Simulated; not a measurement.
**B2SiH+ (quintet): inputs that go wrong**

2 inputs are run for B2SiH+ (quintet) as typed; the log has to tell whether the result can be used and what must change.

Computed with an electronic-structure code, Gaussian basis. Level: the settings change from run to run.

19 further runs of the same task are left out: 5 that didn't finish, 14 set aside as unsound or not needed. Runs told in other sessions of the task aren't counted.

## (1) The system

The geometry is a PBE0/def2-TZVP stationary point (not a proven minimum) of the parent state, kept for this charge and spin.

4 atoms, charge 1, spin multiplicity 5.

Atoms are counted from 1 here; the program's logs count them from 0.

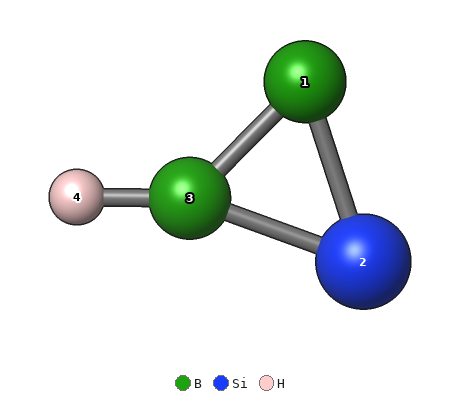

The geometry (boron green, silicon blue, hydrogen pink); atoms are numbered from 1 in the order of the file.

## (2) Try 1

The input, in.yaml:

```yaml
crystal:
  periodic: [false, false, false]
  atoms:
    - {symbol: B, position_ang: [0.000000, -1.102278, -0.760213]}
    - {symbol: Si, position_ang: [0.000000, 0.151019, 0.792273]}
    - {symbol: B, position_ang: [0.000000, 0.594686, -1.102049]}
    - {symbol: H, position_ang: [0.000000, 1.236325, -2.101784]}
basis:
  gaussian: {orbitals: 6-31G}
total_charge: 1
magnetization: {spin_polarized: false, initial_magnetization: 4}
correlation: {method: mrci, electrons: outside_noble_gas}
accuracy: high
```

Run with:

```sh
dft run in.yaml --threads 1 --pin off --events-out ev --progress --plain --max-ram 2393MiB
```

Log:

```text
Error: YAML parse error: error: line 12 column 23: unknown variant `mrci`, expected one of mp2, rpa, ccsd, ccsd_t, bccd, bccd_t, ccsdt, ccsdt_q, ccsdt_q_b, ccsdtq, fci, sc_nevpt2, fic_nevpt4_sd, fic_mrcisd_q, fic_mrcisd_q_relaxed
  --> <input>:12:23
   |
10 | total_charge: 1
11 | magnetization: {spin_polarized: false, initial_magnetization: 4}
12 | correlation: {method: mrci, electrons: outside_noble_gas}
   |                       ^ unknown variant `mrci`, expected one of mp2, rpa, ccsd, ccsd_t, bccd, bccd_t, ccsdt, ccsdt_q, ccsdt_q_b, ccsdtq, fci, sc_nevpt2, fic_nevpt4_sd, fic_mrcisd_q, fic_mrcisd_q_relaxed
13 | accuracy: high
   |
```

Wall time 0.03 s (1 thread of Arm Neoverse V2, shared host).

What is wrong: The run was refused. The method's name isn't one that the program knows. To mend it, name one from the list in the message.

## (3) Try 2

The input, in.yaml:

```yaml
crystal:
  periodic: [false, false, false]
  atoms:
    - {symbol: B, position_ang: [0.000000, -1.102278, -0.760213]}
    - {symbol: Si, position_ang: [0.000000, 0.151019, 0.792273]}
    - {symbol: B, position_ang: [0.000000, 0.594686, -1.102049]}
    - {symbol: H, position_ang: [0.000000, 1.236325, -2.101784]}
basis:
  gaussian: {orbitals: cc-pVDZ}
total_charge: 1
magnetization: {spin_polarized: false, initial_magnetization: 4}
hamiltonian: {xc: {name: PBE0}}
correlation: {method: ccsd_t, frozen_orbitals: {B: 9}}
output: {forces: true}
```

Same command.

Log:

```text
Functional definition: PBE0
  name "PBE0"
  cite "Adamo & Barone, J. Chem. Phys. 110, 6158 (1999) doi:10.1063/1.478522"
  cite "Perdew, Burke & Ernzerhof, Phys. Rev. Lett. 77, 3865 (1996) doi:10.1103/PhysRevLett.77.3865"
  parent pbe
  parameter a = 0.25
  parameter kappa = 0.804
  parameter beta = 0.06672455060314922
  exchange = (1 - a)*pbe_x(kappa = kappa, mu = beta*pi^2/3) + a*exact_x
  correlation = pbe_c(beta = beta)
Error: "frozen_orbitals" has no count for Si
```

It took 0.06 s on 1 thread of Arm Neoverse V2, shared host.

**Diagnosis.** The run was refused. The frozen-orbital counts are incomplete or too large. Fix: leave frozen_orbitals out, or give each element a count that its core has.

## (4) Summary

| try | level | ended | cause | time |
| --- | --- | --- | --- | --- |
| 1 | 'mrci'/6-31G | refused | the method's name isn't one that the program knows | 0.03 s |
| 2 | CCSD(T)/cc-pVDZ | refused | the frozen-orbital counts are incomplete or too large | 0.06 s |

2 refused.
